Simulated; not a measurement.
## Single-point calculation of Ba₈Ti₇AsO₂₄ (part 1 of 2)

- system: Ba₈Ti₇AsO₂₄ (defect cell, 40 atoms in the cell)
- method: DFT PBE, scalar-relativistic, plane waves, PAW, spin-polarised

The structure derives from an entry of the Crystallography Open Database.

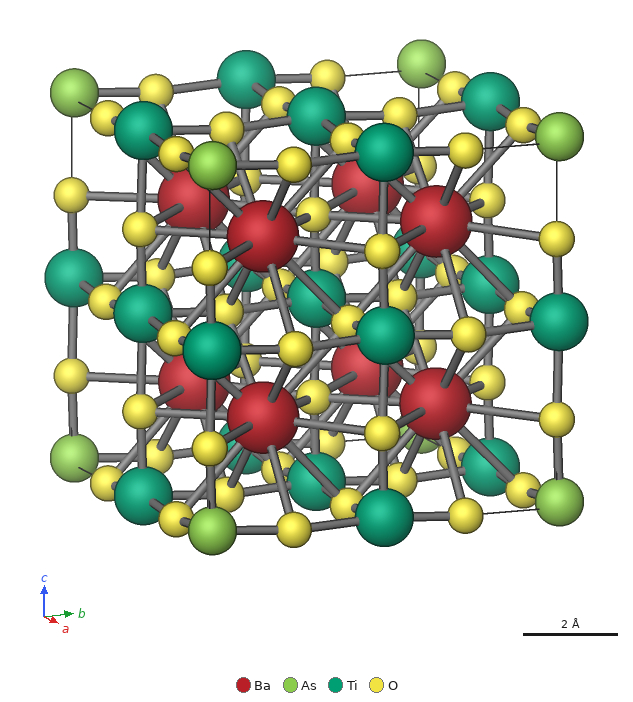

Fig. 1: The structure (ball-and-stick view of the cell of the calculation, seen slightly off an axis). An atom can appear more than once, as a periodic image.

### The input
```yaml
crystal:
  lattice:
    - [8.012, 0.0, 0.0]
    - [0.0, 8.012, 0.0]
    - [0.0, 0.0, 8.012]
  atoms:
    - { symbol: Ba, position: [0.2487188732, 0.2540378181, 0.25416673] }
    - { symbol: Ba, position: [0.2470085531, 0.2527009972, 0.7530954362] }
    - { symbol: Ba, position: [0.2470226068, 0.7529641983, 0.2528380134] }
    - { symbol: Ba, position: [0.24528557, 0.7547087794, 0.7548333511] }
    - { symbol: Ba, position: [0.7451065148, 0.2548843491, 0.255010191] }
    - { symbol: Ba, position: [0.7459453185, 0.2540355384, 0.7513816672] }
    - { symbol: Ba, position: [0.7459397338, 0.7512471798, 0.2541743772] }
    - { symbol: Ba, position: [0.747282321, 0.7529654133, 0.7530883053] }
    - { symbol: As, position: [-0.0124542358, 0.0124056526, 0.0125426936] }
    - { symbol: Ti, position: [-0.0100736704, 0.0100420043, 0.5066925703] }
    - { symbol: Ti, position: [-0.0100701791, 0.5065717173, 0.0101791507] }
    - { symbol: Ti, position: [-0.0093373214, 0.5089803162, 0.5091205922] }
    - { symbol: Ti, position: [0.493424385, 0.0100480079, 0.0101810398] }
    - { symbol: Ti, position: [0.4909849182, 0.0093277516, 0.5091224537] }
    - { symbol: Ti, position: [0.4909990089, 0.508980983, 0.009454845] }
    - { symbol: Ti, position: [0.4896409733, 0.5103300513, 0.5104650783] }
    - { symbol: O, position: [0.264269046, -0.0009467316, -0.0008305484] }
    - { symbol: O, position: [0.2566363196, -0.0035359726, 0.4953324288] }
    - { symbol: O, position: [0.2566562677, 0.4952092246, -0.0034122614] }
    - { symbol: O, position: [0.256393894, 0.4973710416, 0.4974886762] }
    - { symbol: O, position: [0.7586197461, -0.0006548945, -0.0005341584] }
    - { symbol: O, position: [0.7554857226, -0.0034439165, 0.494937329] }
    - { symbol: O, position: [0.7554794754, 0.4948186594, -0.0033290914] }
    - { symbol: O, position: [0.7562440357, 0.4974836331, 0.4976089114] }
    - { symbol: O, position: [0.000654826, 0.241417843, -0.0005341686] }
    - { symbol: O, position: [0.0034410522, 0.2445192614, 0.4949406007] }
    - { symbol: O, position: [0.000951066, 0.7357765714, -0.0008200737] }
    - { symbol: O, position: [0.0035382685, 0.7433678608, 0.4953206419] }
    - { symbol: O, position: [0.5052071274, 0.2445396244, -0.0033131274] }
    - { symbol: O, position: [0.5025177331, 0.2437514496, 0.4975979276] }
    - { symbol: O, position: [0.5048188323, 0.7433526174, -0.0034143691] }
    - { symbol: O, position: [0.502620239, 0.7436083641, 0.4974975494] }
    - { symbol: O, position: [0.0006559464, -0.0006495997, 0.2415301196] }
    - { symbol: O, position: [0.0009497149, -0.0009577005, 0.7358828704] }
    - { symbol: O, position: [0.0034460862, 0.4948165661, 0.2446405015] }
    - { symbol: O, position: [0.0035370662, 0.4952014201, 0.7434923984] }
    - { symbol: O, position: [0.5052030405, -0.0034362409, 0.244653513] }
    - { symbol: O, position: [0.5048119218, -0.0035315253, 0.743486977] }
    - { symbol: O, position: [0.5025222168, 0.4974720113, 0.2438669613] }
    - { symbol: O, position: [0.5026269907, 0.4973701414, 0.7437319497] }
magnetization:
  spin_polarized: true
basis:
  ecutwfc: 420
  fft_grid_basis: typed
kpoints:
  mp_grid: { grid: [2, 2, 2] }
hamiltonian:
  xc: pbe
  pseudopotentials: { kind: paw }
scf:
  occupations: { method: gaussian, width: 0.05 }
  n_extra_bands: 15
output:
  forces: true
  stress: false
  eigenvalues: true
  bader: false
  write_density: false
  volumetric_format: npy
  populations: true
  band_densities:
    - { e_range: [-0.25, 0.25] }
    - { e_range: [-1.2, 0.0] }
    - { e_range: [0.0, 1.2] }
  dos:
    e_range: [-30, 8]
    de: 0.02
    method: { smearing: { sigma: 0.03, scheme: gaussian } }
    projected: { site_lists: { As: [As], Ba: [Ba], O: [O], Ti: [Ti] } }
checkpoint:
  read: start.run
  write: ck
  compress: false
  write_wavefunctions: false
  write_every: 100000
```

Run on 4 threads of Arm Neoverse V1, 24 GiB of memory available, shared host.

Run as:
```bash
dft run input.yaml --threads 4 --pin off --max-ram 10240MiB --backend cpu --events-out ev --progress --plain --runs-dir out
```

### What the program printed
```
Warning: at least one further symmetry operation maps every atom of the structure, as the run holds it, onto an atom to within 2.27e-5 (fractional), and is not used: no operation is sought that the atoms, as the run holds them, miss by more than 2.00e-5, twice crystal.symmetry.tolerance (1.0e-5). The run uses 1 unitary operations. The run imposes no operation that its atoms and lattice do not hold. Figures that only the operations left out would make equal are not made equal, and some can differ by far more than the structure misses those operations by: interpolated phonon frequencies and what the tetrahedron methods give by atom among them (crystal.symmetry.tolerance lists what is known). If the more symmetric structure is meant (of a frozen-density pass: in the run whose state it reads), write the positions to more decimals or symmetrise them. If the atoms are displaced on purpose, the operation is rightly left out
Warning: checkpoint.read: spin seed differs: saved c03e83ff1303…, current 742932df1470…; the loaded state replaces the seed-built initial guess (but the starting_ns of a DFT+U solve that opens without the state's occupation matrices), so the run may converge into the producing seed's basin, or, where the symmetry group that follows from this deck's starting moments and starting_ns does not hold the saved magnetisation, lose that magnetisation at its first build. Where atoms have moved since the state was saved, this difference can also decide whether moments are moved with them. A self-consistent run of this deck without the state starts from its starting moments and, under a DFT+U term, its starting_ns
scf.n_extra_bands = 15 over 162 filled bands (N_el = 323.0): the run solves 177 bands
Engine: dft, aarch64-unknown-linux-gnu
Pseudopotentials: kind: paw
Pseudopotential: Ba, paw, valence charge 10, recommended cutoff 420 eV (normal), Ba.paw
Pseudopotential: As, paw, valence charge 15, recommended cutoff 420 eV (normal), As.paw
Pseudopotential: Ti, paw, valence charge 12, recommended cutoff 420 eV (normal), Ti.paw
Pseudopotential: O, paw, valence charge 6, recommended cutoff 420 eV (normal), O.paw
Functional definition: PBE
  parameter kappa = 0.804
  parameter beta = 0.06672455060314922
  exchange = pbe_x(kappa = kappa, mu = beta*pi^2/3)
  correlation = pbe_c(beta = beta)
Crystal: 40 atoms, lattice volume = 514.307 Å³
Basis set: ecut = 420 eV, 10059 PW (Γ), exchange–correlation on 108×108×108 points (8 copies of the dense FFT grid, shifted against one another)
Bands: 177, of which v1, the nominal top of the filled ones, is band 162 counted from 1 (161 counted from 0)
Symmetry: 1 space group operations
Space group: P1 (ITA 1), of the structure as read, at distance tolerance 8.0e-5 Å
k-points: 8
Non-local potential: Ba, projectors of the file, l = 0: 3, l = 1: 2, l = 2: 2, l = 3: 2
Non-local potential: As, projectors of the file, l = 0: 2, l = 1: 2, l = 2: 3, l = 3: 1
Non-local potential: Ti, projectors of the file, l = 0: 3, l = 1: 2, l = 2: 3, l = 3: 1
Non-local potential: O, projectors of the file, l = 0: 2, l = 1: 2, l = 2: 1
PAW form: soft (Blöchl's): semilocal exchange-correlation on the pseudo side does not see the compensation charge
PAW one-centre angular grid: Ba, 194 points (default); XC on 64 Gauss nodes
PAW one-centre angular grid: As, 590 points (default); XC on 64 Gauss nodes
PAW one-centre angular grid: Ti, 590 points (default); XC on 64 Gauss nodes
PAW one-centre angular grid: O, 110 points (default); XC on 64 Gauss nodes
Initial density: read from a saved state, or passed on in memory by an earlier SCF of this step, an earlier step, the calling program or the single point that the run made first
Stability of the state it starts from, as read at its close in the collinear treatment: not read negative (Ritz values of 1 − χ₀K, real part plus size of imaginary part, from 1.1 to 1.4, by its mixing steps under no symmetry); its run was given moments
Initial wavefunctions: pseudopotential atomic-orbital guess
Functional: x = pbe(κ = 0.804, μ = 0.2195149727645171), c = pbe(β = 0.06672455060314922)
iter 1 solved again at ethr=6.13e-8 eV; its pass at ethr=3.10e-3 eV (dr2=1.98e-4 eV) is discarded
SCF iter   1: F=—  HF=-83626.454048 eV  |F-HF|=—  |Δ(HF+E_count)|=         —  Δρ=9.32e-7 (↑9.27e-7 ↓9.32e-7)  dr2=7.58e-8  dr2_m=1.73e-12  M=0.000 μB ∫|m|=0.000 μB  β_m=0.30  ethr=6.13e-8  ⟨swp⟩=3.8  Hψ=21106  notcnv=0
preconditioner: auto → Resta (q_TF=auto, 2.525 Å⁻¹)  ε∞=6.7  [insulator: Δε(μ)=0.457 eV  Ē_g=11.012 eV  σ=0.050 eV  W_gap=1.00  n_scr=146 (ndim 8)  ℏωp=26.2 eV  f_vac=0.000  D(μ)=0.00/eV (n_scr^D=0)  ε∞_Penn≈6.7]
spin=Collinear: Resta preconditioning applied to the charge; magnetization (m = ρ↑ − ρ↓) channel mixes plain (no charge-response kernel on spin).
SCF iter   2: F=—  HF=-83626.454798 eV  |F-HF|=—  |Δ(HF+E_count)|=   7.50e-4  Δρ=5.61e-7 (↑5.59e-7 ↓5.61e-7)  dr2=3.96e-8  dr2_m=1.07e-12  M=0.000 μB ∫|m|=0.000 μB  β_m=0.53  ethr=2.35e-11  ⟨swp⟩=8.0  Hψ=13156  notcnv=0
SCF iter   3: F=-83626.454798 eV  HF=-83626.454798 eV  |F-HF|=9.56e-9  |Δ(HF+E_count)|=   7.64e-9  Δρ=4.77e-7 (↑4.77e-7 ↓4.77e-7)  dr2=1.16e-8  dr2_m=1.60e-13  M=0.000 μB ∫|m|=0.000 μB  ethr=1.23e-11  ⟨swp⟩=2.0  Hψ=10030  notcnv=0
SCF 1 converged in 3 iterations: F = -83626.454798 eV  dr2 = 1.16e-8
  greatest PAW one-centre occupation: 1.000 electrons in one spin orbital (limit 2), on the As atom at site 8 (counted from 0), in its partial waves of l = 2
NSCF: frozen V_eff on 8 k-points
SCF converged after 3 iterations
Magnetization: 0.0000 μB (161.5000 up, 161.5000 down)
Absolute magnetization: 0.0000 μB (∫|ρ↑−ρ↓|, with the PAW one-centre terms)
Spin contamination: 0.0000 ħ² per cell (⟨S²⟩ above its minimum at these occupations)
Per-site moments (μB) at R_I (Å): [(6.391733102315947e-10, 1.1363640289373442), (5.55473606048535e-10, 1.1361389384137621), (1.3178592260493762e-9, 1.1361269183186193), (8.990423910374358e-10, 1.143713271147655), (2.61579344103492e-11, 1.1344217986138214), (5.541540472201893e-10, 1.1363439571695213), (3.86587476376158e-10, 1.1363695905408133), (2.9647773630764804e-10, 1.1361142227878736), (1.2537783384143422e-8, 0.7590507071652073), (1.5311028179347e-8, 0.7592089690551674), (1.3767058926554882e-8, 0.7592565432706676), (-6.870177267162168e-10, 0.7766055353857478), (1.8070095705289848e-8, 0.7590910342738676), (1.4476633704925075e-9, 0.776630134435753), (-3.0797596015889343e-10, 0.7765878725143459), (1.87558702564024e-9, 0.7732489955018165), (-5.2355651258285525e-8, 0.7590910342738676), (6.238901126176765e-10, 0.777014099154452), (1.3955420923428335e-9, 0.7769918761031207), (-2.4262079879817004e-10, 0.7732489955018165), (-3.9860961322682025e-8, 0.7590507071652073), (2.974770340512009e-9, 0.7770671502805038), (2.5729687841026368e-9, 0.777103116103597), (2.0944388818539397e-9, 0.7766055353857478), (-3.431389992574624e-8, 0.7593437123000975), (2.6675584554139705e-9, 0.7771928502027408), (-4.666644891208583e-8, 0.7592565432706676), (2.01823059742882e-9, 0.7771464697599509), (7.856317795352049e-10, 0.7772413573253365), (-1.3485114355717187e-9, 0.776630134435753), (-4.822581212376498e-10, 0.7770967609670004), (-4.111474524149489e-9, 0.7733539877817152), (-3.6635367442007744e-8, 0.7592582827715922), (-5.1039729456351225e-8, 0.7592089690551674), (3.702016998979261e-9, 0.7771412520058478), (2.9937548700480943e-9, 0.777090324616858), (-1.1146268335151647e-9, 0.7771757165027593), (7.44429502195273e-11, 0.7770729333344265), (-1.4872878088022184e-9, 0.7765878725143459), (-1.885234367879206e-9, 0.7733161339401591)]
Free energy (F): -83626.454798 eV
Harris-Foulkes:  -83626.454798 eV  (|F-HF|=9.56e-9)
Internal energy: -83626.454798 eV  (E = F + TS)
E sigma→0 (E₀):  -83626.454798 eV
Fermi energy:    11.870441 eV
--- Per-component energies (eV) ---
  E_band       = -1152.639036
  E_kinetic    = 7607.748486
  E_local      = -17842.083651  (includes V_loc(G=0)·N_el)
  E_nonlocal   = 963.240463
  E_hartree    = 7265.545862
  E_xc         = -3915.084740
  E_vxc        = -4328.739651  (∫ρ·V_xc dr)
  E_paw        = -54753.692174  (= ΣΔE_a)
  E_vpaw       = -2083.955022  (= ΣTr[D̂ρ^β])
  E_aug_tail   = 0.058135  (compensation charges beyond the density's cutoff)
  E_ewald      = -22952.187179
  E_smearing   = -0.000000  (= −TS)
  E_closure    = -0.000000  (closes the sum)
  Σ components = -83626.454798   (vs F -83626.454798, Δ=0.00e0)
```

Time and hardware: the run behind this (40 atoms in its input, 3 SCF iterations) took 5 min (wall time) on 4 threads of Arm Neoverse V1. The machine was shared, so the time is rough. The program was a development build.
